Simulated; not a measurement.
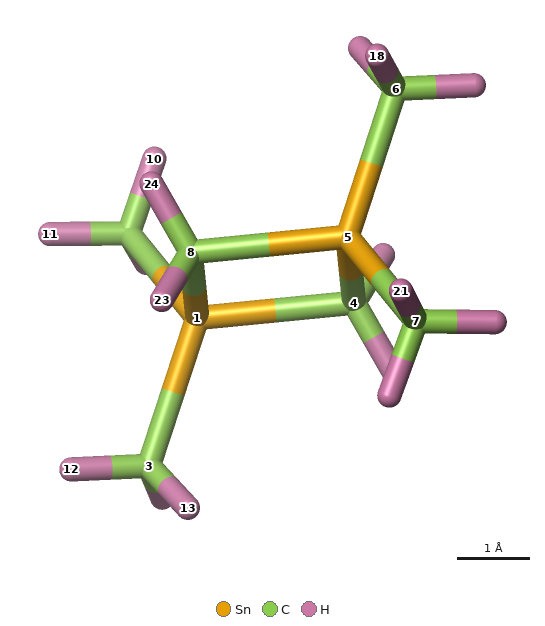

**Figure 1.** The input geometry (stick view, seen at a tilt; atoms are numbered from 1 in the order of the input). Sticks mark near contacts.

## C$_{6}$H$_{16}$Sn$_{2}$ (charge +1): geometry relaxation (part 1 of 2)

System: C$_{6}$H$_{16}$Sn$_{2}$ (cyclo-(Me2SnCH2)2), charge +1, multiplicity 2.
Method: UKS PBE-D4/def2-SVP.

The geometry: PBE-D4/def2-SVP start. Figures and captions count atoms from 1; the log counts them from 0 in places.

The program's output:
```
Functional definition: PBE
  name "PBE"
  cite "Perdew, Burke & Ernzerhof, Phys. Rev. Lett. 77, 3865 (1996) doi:10.1103/PhysRevLett.77.3865"
  parent pbe
  parameter kappa = 0.804
  parameter beta = 0.06672455060314922
  exchange = pbe_x(kappa = kappa, mu = beta*pi^2/3)
  correlation = pbe_c(beta = beta)
these checks for a lower state are left out or cut short: stability, starts, cluster_reference, orbital_swaps, neighbouring_geometries, increment
2458 factors; their error is unknown
mean field evaluation 1: about -18082.3034 eV, gradient 9.0e1 eV
mean field evaluation 2: about -18033.1406 eV, gradient 1.2e2 eV
mean field evaluation 4: about -18123.0736 eV, gradient 5.7e0 eV
mean field evaluation 8: about -18123.2454 eV, gradient 3.9e-1 eV
mean field evaluation 16: about -18123.1762 eV, gradient 1.7e-3 eV
mean field -18123.17617769 eV, -666.0144402000 hartree, gradient 6.7e-6 eV, S^2 0.752734; 0 other end points of the search recorded, 0 dependent functions left out
the calculation of the forces begins
reference -18123.17624101 eV, -666.0144425269 hartree; 48, 47 occupied and 168, 169 virtual orbitals, 2458 factors
relax step   1: F+E_penalty+E_count = -18123.76358044 eV  Δ(F+E_penalty+E_count) = +0.000e0 eV  max|allowed force component| = 7.415e-1 eV/Å  Δτ_max = 0.0000 Å  (24 SCF iters, accepted)
these checks for a lower state are left out or cut short: stability, starts, cluster_reference, orbital_swaps, neighbouring_geometries, increment
2458 factors; their error is unknown
mean field evaluation 32: about -18123.1947 eV, gradient 2.6e-3 eV
mean field -18123.19468836 eV, -666.0151204547 hartree, gradient 8.0e-6 eV, S^2 0.753667; 0 other end points of the search recorded, 0 dependent functions left out
the calculation of the forces begins
reference -18123.19475036 eV, -666.0151227332 hartree; 48, 47 occupied and 168, 169 virtual orbitals, 2458 factors
relax step   2: F+E_penalty+E_count = -18123.78957997 eV  Δ(F+E_penalty+E_count) = -2.600e-2 eV  max|allowed force component| = 3.597e-1 eV/Å  Δτ_max = 0.1903 Å  (21 SCF iters, accepted)
these checks for a lower state are left out or cut short: stability, starts, cluster_reference, orbital_swaps, neighbouring_geometries, increment
2458 factors; their error is unknown
mean field -18123.37351606 eV, -666.0216922515 hartree, gradient 2.2e-6 eV, S^2 0.753194; 0 other end points of the search recorded, 0 dependent functions left out
the calculation of the forces begins
reference -18123.37357837 eV, -666.0216945411 hartree; 48, 47 occupied and 168, 169 virtual orbitals, 2458 factors
relax step   3: F+E_penalty+E_count = -18123.96704473 eV  Δ(F+E_penalty+E_count) = -1.775e-1 eV  max|allowed force component| = 2.243e-1 eV/Å  Δτ_max = 0.0778 Å  (21 SCF iters, accepted)
these checks for a lower state are left out or cut short: stability, starts, cluster_reference, orbital_swaps, neighbouring_geometries, increment
2458 factors; their error is unknown
mean field -18123.40730829 eV, -666.0229340931 hartree, gradient 2.4e-6 eV, S^2 0.753229; 0 other end points of the search recorded, 0 dependent functions left out
the calculation of the forces begins
reference -18123.40737009 eV, -666.0229363640 hartree; 48, 47 occupied and 168, 169 virtual orbitals, 2458 factors
relax step   4: F+E_penalty+E_count = -18124.00296929 eV  Δ(F+E_penalty+E_count) = -3.592e-2 eV  max|allowed force component| = 8.568e-2 eV/Å  Δτ_max = 0.0786 Å  (22 SCF iters, accepted)
these checks for a lower state are left out or cut short: stability, starts, cluster_reference, orbital_swaps, neighbouring_geometries, increment
2458 factors; their error is unknown
mean field -18123.41576696 eV, -666.0232449433 hartree, gradient 1.9e-6 eV, S^2 0.753282; 0 other end points of the search recorded, 0 dependent functions left out
the calculation of the forces begins
reference -18123.41582786 eV, -666.0232471813 hartree; 48, 47 occupied and 168, 169 virtual orbitals, 2458 factors
relax step   5: F+E_penalty+E_count = -18124.02266172 eV  Δ(F+E_penalty+E_count) = -1.969e-2 eV  max|allowed force component| = 5.432e-1 eV/Å  Δτ_max = 0.2000 Å  (21 SCF iters, accepted)
these checks for a lower state are left out or cut short: stability, starts, cluster_reference, orbital_swaps, neighbouring_geometries, increment
2458 factors; their error is unknown
mean field -18123.43522142 eV, -666.0239598815 hartree, gradient 2.9e-6 eV, S^2 0.753379; 0 other end points of the search recorded, 0 dependent functions left out
the calculation of the forces begins
reference -18123.43528218 eV, -666.0239621145 hartree; 48, 47 occupied and 168, 169 virtual orbitals, 2458 factors
relax step   6: F+E_penalty+E_count = -18124.04447152 eV  Δ(F+E_penalty+E_count) = -2.181e-2 eV  max|allowed force component| = 3.366e-2 eV/Å  Δτ_max = 0.0576 Å  (22 SCF iters, accepted)
these checks for a lower state are left out or cut short: stability, starts, cluster_reference, orbital_swaps, neighbouring_geometries, increment
2458 factors; their error is unknown
mean field evaluation 64: about -18123.4879 eV, gradient 3.6e-1 eV
mean field -18123.43672442 eV, -666.0240151159 hartree, gradient 2.8e-6 eV, S^2 0.753366; 0 other end points of the search recorded, 0 dependent functions left out
the calculation of the forces begins
reference -18123.43678525 eV, -666.0240173512 hartree; 48, 47 occupied and 168, 169 virtual orbitals, 2458 factors
relax step   7: F+E_penalty+E_count = -18124.04507625 eV  Δ(F+E_penalty+E_count) = -6.047e-4 eV  max|allowed force component| = 1.606e-2 eV/Å  Δτ_max = 0.0111 Å  (17 SCF iters, accepted)
```

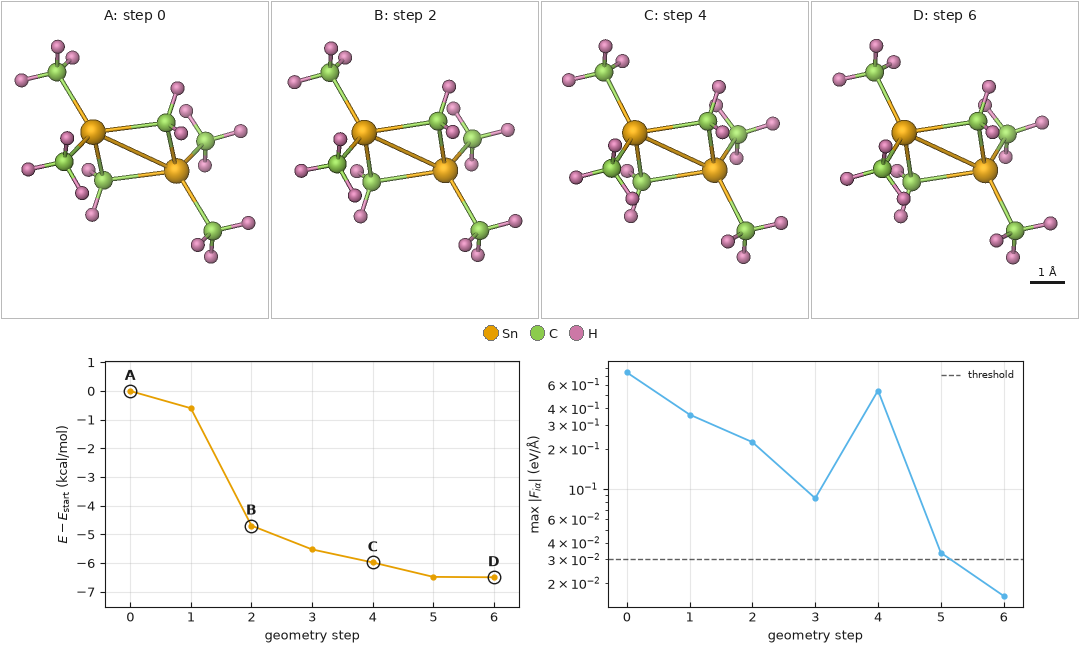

**Figure 2.** Frames of the relaxation (ball-and-stick view, seen at a tilt) above the curves, on which the letters mark them (the first geometry is step 0 here and step 1 in the log).

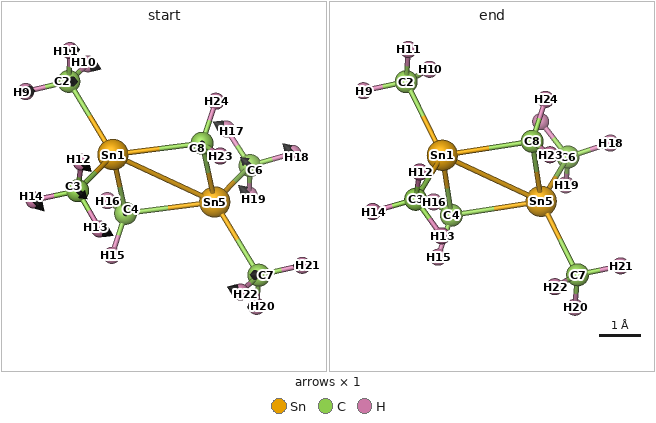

**Figure 3.** Before (left) and after (right) the relaxation, at one scale (ball-and-stick view, seen at a tilt). The black arrows give the displacements, at true length. Over 6 geometry steps the energy falls by 6.49 kcal/mol. The largest force component goes from 0.74 to 0.016 eV/Å. The largest moves after the best rigid fit, 0.43 Å, are those of H10, H13, H17 and H22. By element the largest moves are H 0.43 Å, C 0.33 Å, Sn 0.05 Å. Among the contacts that change: Sn1–Sn5 3.148 → 3.058 Å, Sn1–C8 2.206 → 2.236 Å, C4–Sn5 2.206 → 2.235 Å, Sn1–C2 2.179 → 2.168 Å. Among the angles that change: C2–Sn1–C3 111.5° → 126.6°, C2–Sn1–Sn5 124.2° → 116.7°, C2–Sn1–C4 113.6° → 108.0°. (Atoms are counted from 1 in the order of the input.)

```
Total energy: -18124.04513707 eV, -666.0463738684 hartree
Atom 0 at     1.232080     0.352072    -0.834523 Å, force     0.016064     0.004573    -0.004938 eV/Å
Atom 1 at     1.456560     2.430865    -1.407898 Å, force    -0.009715     0.002008     0.003649 eV/Å
Atom 2 at     2.571103    -1.278547    -1.333301 Å, force    -0.006002    -0.006553     0.005038 eV/Å
Atom 3 at     0.848607     0.281664     1.365758 Å, force    -0.002679    -0.000653    -0.003574 eV/Å
Atom 4 at    -1.228798    -0.351520     0.839661 Å, force    -0.011821    -0.003474     0.011572 eV/Å
Atom 5 at    -2.570429     1.279472     1.329966 Å, force     0.006139     0.006605    -0.005048 eV/Å
Atom 6 at    -1.459408    -2.430949     1.408390 Å, force     0.008218    -0.002449    -0.005816 eV/Å
Atom 7 at    -0.846092    -0.282902    -1.362496 Å, force     0.000500    -0.000061    -0.000209 eV/Å
Atom 8 at     2.406740     2.805926    -0.983835 Å, force     0.002886    -0.000071    -0.002313 eV/Å
Atom 9 at     0.602285     3.004573    -1.003706 Å, force    -0.001272     0.000641     0.000973 eV/Å
Atom 10 at     1.468697     2.486280    -2.512489 Å, force     0.003268     0.000127    -0.001258 eV/Å
Atom 11 at     2.590654    -1.387462    -2.433728 Å, force     0.003324     0.001449    -0.001235 eV/Å
Atom 12 at     2.193984    -2.204412    -0.861249 Å, force    -0.001868    -0.001602    -0.000493 eV/Å
Atom 13 at     3.576304    -1.031036    -0.943645 Å, force     0.001918     0.001812    -0.001997 eV/Å
Atom 14 at     1.436764    -0.481776     1.909966 Å, force     0.001929    -0.001308     0.001503 eV/Å
Atom 15 at     0.914237     1.262296     1.874652 Å, force     0.000610     0.002240     0.001704 eV/Å
Atom 16 at    -2.165368     2.213692     0.899320 Å, force     0.000652     0.001161    -0.001211 eV/Å
Atom 17 at    -3.562685     1.054433     0.896313 Å, force    -0.002285    -0.001368     0.002522 eV/Å
Atom 18 at    -2.630324     1.358579     2.431590 Å, force    -0.002704    -0.001763     0.001427 eV/Å
Atom 19 at    -1.451534    -2.490543     2.512790 Å, force    -0.003431    -0.000260     0.001517 eV/Å
Atom 20 at    -2.420250    -2.796825     1.000599 Å, force    -0.002506     0.000260     0.002224 eV/Å
Atom 21 at    -0.617504    -3.009792     0.985990 Å, force     0.001850    -0.000449    -0.000306 eV/Å
Atom 22 at    -0.910999    -1.263921    -1.870802 Å, force    -0.001116    -0.002274    -0.001678 eV/Å
Atom 23 at    -1.434614     0.479833    -1.907333 Å, force    -0.001960     0.001408    -0.002051 eV/Å
Dipole moment:    -0.001057    -0.000566    -0.001803 e Å
Checks for a lower state left out: stability, starts, cluster_reference, orbital_swaps, neighbouring_geometries, increment
```

Trajectory as extended XYZ (Å, eV, eV/Å), 7 frames, from step=1 to step=7:
```
24
Properties=species:S:1:pos:R:3:forces:R:3 step=1 energy=-18123.76358
Sn    1.2675    0.3617   -0.8609    0.4149   0.1205  -0.2800
C     1.7369    2.3699   -1.5647   -0.3149   0.4404   0.1067
C     2.7718   -1.0797   -1.5000   -0.0259  -0.5403   0.1194
C     0.8034    0.2661    1.2938    0.4597   0.1529   0.7401
Sn   -1.2666   -0.3625    0.8615   -0.4145  -0.1169   0.2823
C    -2.7720    1.0806    1.4939    0.0212   0.5374  -0.1280
C    -1.7378   -2.3686    1.5703    0.3172  -0.4413  -0.1026
C    -0.8018   -0.2688   -1.2930   -0.4605  -0.1539  -0.7415
H     2.7115    2.7003   -1.1545    0.0000  -0.1987   0.1298
H     0.9506    3.0753   -1.2319    0.0308   0.0011  -0.0190
H     1.7881    2.3861   -2.6711   -0.0774  -0.2282   0.0028
H     2.7873   -1.1504   -2.6055   -0.1845   0.1383   0.0004
H     2.5352   -2.0770   -1.0806    0.0246   0.0149  -0.0215
H     3.7746   -0.7702   -1.1452   -0.1099   0.1829   0.1272
H     1.3969   -0.4862    1.8516    0.0013   0.0224   0.0106
H     0.8805    1.2409    1.8164    0.0127  -0.0179   0.0117
H    -2.4955    2.0907    1.1336   -0.0267  -0.0157   0.0191
H    -3.7610    0.8091    1.0752    0.1104  -0.1694  -0.1219
H    -2.8426    1.1012    2.5993    0.1910  -0.1491   0.0056
H    -1.7587   -2.3876    2.6777    0.0780   0.2227  -0.0058
H    -2.7266   -2.6880    1.1862   -0.0035   0.2031  -0.1329
H    -0.9680   -3.0808    1.2142   -0.0301  -0.0006   0.0200
H    -0.8777   -1.2443   -1.8146   -0.0126   0.0179  -0.0122
H    -1.3961    0.4821   -1.8518   -0.0013  -0.0225  -0.0104
24
Properties=species:S:1:pos:R:3:forces:R:3 step=2 energy=-18123.78958
Sn    1.1908    0.3399   -0.8088    0.3263   0.0924  -0.2177
C     1.5891    2.3771   -1.4748    0.2916  -0.0211  -0.1827
C     2.6513   -1.1638   -1.4080    0.2443   0.1771  -0.1704
C     0.8835    0.2928    1.4229   -0.1883  -0.0638  -0.3065
Sn   -1.1900   -0.3405    0.8095   -0.3231  -0.0932   0.2225
C    -2.6515    1.1646    1.4021   -0.2330  -0.1718   0.1868
C    -1.5900   -2.3760    1.4800   -0.2981   0.0203   0.1729
C    -0.8821   -0.2955   -1.4222    0.1863   0.0624   0.3026
H     2.5953    2.6035   -1.0541   -0.2026   0.0725  -0.0836
H     0.8617    3.1708   -1.1966    0.0384  -0.3595   0.0500
H     1.6628    2.2840   -2.5825   -0.0373   0.1348   0.1935
H     2.6335   -1.1351   -2.5208    0.0401  -0.1014   0.1863
H     2.5121   -2.2045   -1.0418   -0.1682   0.3219   0.0350
H     3.6171   -0.7449   -1.0415   -0.1346  -0.2026  -0.0766
H     1.4746   -0.4644    1.9745   -0.0701  -0.1080  -0.1473
H     0.9555    1.2701    1.9395   -0.1154   0.0467  -0.1514
H    -2.4735    2.2179    1.0932    0.1663  -0.3227  -0.0365
H    -3.6104    0.7891    0.9778    0.1274   0.1718   0.0792
H    -2.6797    1.0813    2.5128   -0.0408   0.1290  -0.2000
H    -1.6354   -2.2895    2.5895    0.0310  -0.1249  -0.1873
H    -2.6091   -2.5879    1.0826    0.2123  -0.0818   0.0837
H    -0.8788   -3.1762    1.1792   -0.0371   0.3597  -0.0503
H    -0.9526   -1.2733   -1.9379    0.1157  -0.0461   0.1504
H    -1.4740    0.4604   -1.9746    0.0689   0.1082   0.1475
```

The PBE-D4/def2-SVP relaxation behind this (24 atoms in its input) took 14 s on one NVIDIA H100 GPU, with 2 threads of AMD EPYC 7R13. Launch command: `dft run in.yaml --threads 2 --pin off --events-out ev --progress --plain --max-ram 32768MiB --backend cuda --devices 0, --max-vram 18GiB`. The host and GPU were shared with other jobs. The program was a development build.
